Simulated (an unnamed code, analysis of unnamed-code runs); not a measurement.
## MgAl2C2 (P-3m1), V_C hop (3.3 Å): barriers by charge state

Aim: compare the barrier of one jump in MgAl2C2 (P-3m1) across charge states. The case: V_C hop (3.3 Å), in a cell of 90 host atoms with 1 C taken out.

Calculated with analysis of the unnamed code runs 0.2.0; migration barriers of one hop by charge state from climbing-image bands, PBEsol; no image-charge correction, which largely cancels along a path.

### 1. Set-up

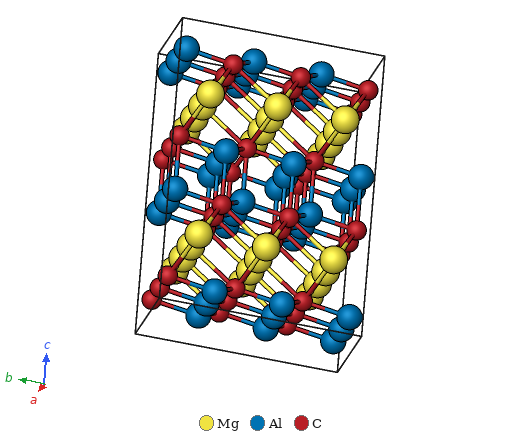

Start, viewed from a free direction; magnesium yellow, aluminium blue, carbon red. Some periodic images of atoms are drawn too.

The cell holds 89 atoms: 18 Mg, 36 Al and 35 C. Its edges and angles: a = 10.127 Å, b = 10.127 Å, c = 11.549 Å, α = 90.0°, β = 90.0°, γ = 120.0°. It derives from MgAl2C2 (space group P-3m1). Nearest the centre at fractional (0.500, 0.333, 0.250): Al42 at 1.30 Å, Al33 at 1.31 Å, C34 at 1.65 Å, Al32 at 2.72 Å, Al2 at 2.72 Å, Al72 at 2.72 Å, Al43 at 2.72 Å, C73 at 2.90 Å.

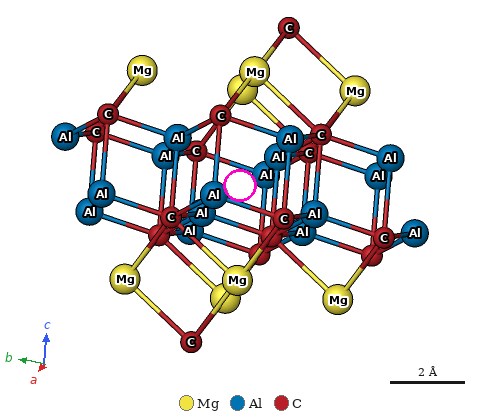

The atoms within 5 Å of the centre. A ring marks the middle of the ideal hop wherever no atom is near it.

Structure file:

```xyz
89
Lattice="10.1268 0.0000 0.0000 -5.0634 8.7701 0.0000 0.0000 0.0000 11.5491" Properties=species:S:1:pos:R:3 pbc="T T T"
Mg    0.0000    0.0000    0.0000
Al    1.6878    0.9745    2.0211
Al    0.0000    1.9489    3.7535
C     0.0000    1.9489    1.5552
C     1.6878    0.9745    4.2194
Mg    0.0000    0.0000    5.7746
Al    1.6878    0.9745    7.7957
Al    0.0000    1.9489    9.5280
C     0.0000    1.9489    7.3298
C     1.6878    0.9745    9.9939
Mg   -1.6878    2.9234    0.0000
Al    0.0000    3.8978    2.0211
Al   -1.6878    4.8723    3.7535
C    -1.6878    4.8723    1.5552
C     0.0000    3.8978    4.2194
Mg   -1.6878    2.9234    5.7746
Al    0.0000    3.8978    7.7957
Al   -1.6878    4.8723    9.5280
C    -1.6878    4.8723    7.3298
C     0.0000    3.8978    9.9939
Mg   -3.3756    5.8467    0.0000
Al   -1.6878    6.8212    2.0211
Al   -3.3756    7.7956    3.7535
C    -3.3756    7.7956    1.5552
C    -1.6878    6.8212    4.2194
Mg   -3.3756    5.8467    5.7746
Al   -1.6878    6.8212    7.7957
Al   -3.3756    7.7956    9.5280
C    -3.3756    7.7956    7.3298
C    -1.6878    6.8212    9.9939
Mg    3.3756    0.0000    0.0000
Al    5.0634    0.9745    2.0211
Al    3.3756    1.9489    3.7535
C     3.3756    1.9489    1.5552
C     5.0634    0.9745    4.2194
Mg    3.3756    0.0000    5.7746
Al    5.0634    0.9745    7.7957
Al    3.3756    1.9489    9.5280
C     3.3756    1.9489    7.3298
C     5.0634    0.9745    9.9939
Mg    1.6878    2.9234    0.0000
Al    3.3756    3.8978    2.0211
Al    1.6878    4.8723    3.7535
C     1.6878    4.8723    1.5552
Mg    1.6878    2.9234    5.7746
Al    3.3756    3.8978    7.7957
Al    1.6878    4.8723    9.5280
C     1.6878    4.8723    7.3298
C     3.3756    3.8978    9.9939
Mg    0.0000    5.8467    0.0000
Al    1.6878    6.8212    2.0211
Al    0.0000    7.7956    3.7535
C     0.0000    7.7956    1.5552
C     1.6878    6.8212    4.2194
Mg    0.0000    5.8467    5.7746
Al    1.6878    6.8212    7.7957
Al    0.0000    7.7956    9.5280
C     0.0000    7.7956    7.3298
C     1.6878    6.8212    9.9939
Mg    6.7512    0.0000    0.0000
Al    8.4390    0.9745    2.0211
Al    6.7512    1.9489    3.7535
C     6.7512    1.9489    1.5552
C     8.4390    0.9745    4.2194
Mg    6.7512    0.0000    5.7746
Al    8.4390    0.9745    7.7957
Al    6.7512    1.9489    9.5280
C     6.7512    1.9489    7.3298
C     8.4390    0.9745    9.9939
Mg    5.0634    2.9234    0.0000
Al    6.7512    3.8978    2.0211
Al    5.0634    4.8723    3.7535
C     5.0634    4.8723    1.5552
C     6.7512    3.8978    4.2194
Mg    5.0634    2.9234    5.7746
Al    6.7512    3.8978    7.7957
Al    5.0634    4.8723    9.5280
C     5.0634    4.8723    7.3298
C     6.7512    3.8978    9.9939
Mg    3.3756    5.8467    0.0000
Al    5.0634    6.8212    2.0211
Al    3.3756    7.7956    3.7535
C     3.3756    7.7956    1.5552
C     5.0634    6.8212    4.2194
Mg    3.3756    5.8467    5.7746
Al    5.0634    6.8212    7.7957
Al    3.3756    7.7956    9.5280
C     3.3756    7.7956    7.3298
C     5.0634    6.8212    9.9939
```

The cell's shortest repeat is 10.1 Å.

### 2. The bands

Climbing-image bands with the unnamed code at one point at (¼, ¼, ¼), on 1 × NVIDIA GB200 with 32 threads of Arm Neoverse V2, shared host:

```csv
charge,moment (μB),images,iterations,energies along the band (eV),time
+4,0,5,9,"0.00, 0.80, 2.33, 3.61, 2.32, 0.79, 0.00",15 s
0,0,5,11,"0.00, 0.54, 2.29, 3.99, 2.61, 0.67, 0.00",16 s
```

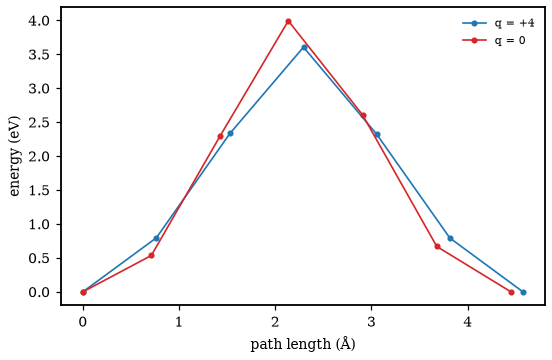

Energy along the path, by charge.

### 3. Barriers and rates

Arrhenius rates with an assumed prefactor of 1e13 per second. Table of hop rate by temperature:

```csv
temperature (K),charge +4 (1/s),charge +0 (1/s)
200,1.4e-78,2.3e-88
300,2.6e-48,8.0e-55
400,3.7e-33,4.8e-38
600,5.1e-18,2.8e-21
800,1.9e-10,6.9e-13
1000,6.7e-6,7.4e-8
```

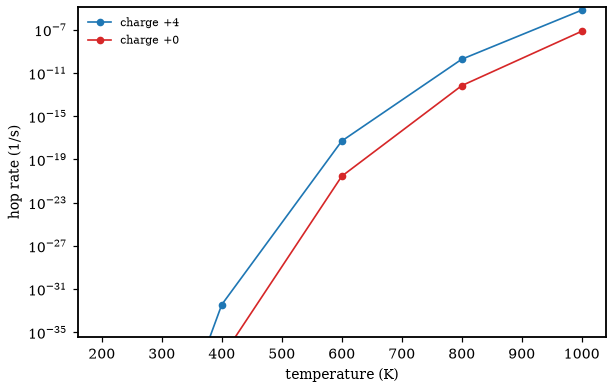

Hop rate, plotted against temperature.

### 4. Results

| Quantity | Value |
| --- | --- |
| barrier at charge plus 4 | 3.61 eV |
| barrier at charge 0 | 3.99 eV |

What this shows: The barrier is lowest at charge +4 (3.61 eV) and highest at 0 (3.99 eV). No image-charge correction is applied. The order of the top as a saddle was not checked for all atoms, so a bent path could be lower. Limits: one k-point off the zone centre stands for the whole zone.

[Logs are printed without paths, hosts, clocks, repeated set-up lines and the standing remarks that a program may print on its own settings, such as how far it seeks lower states.]

[Hosts, paths, dates, database ids (printed as entryN), source tags and the programs' standing remarks are cut or masked in the printed files.]
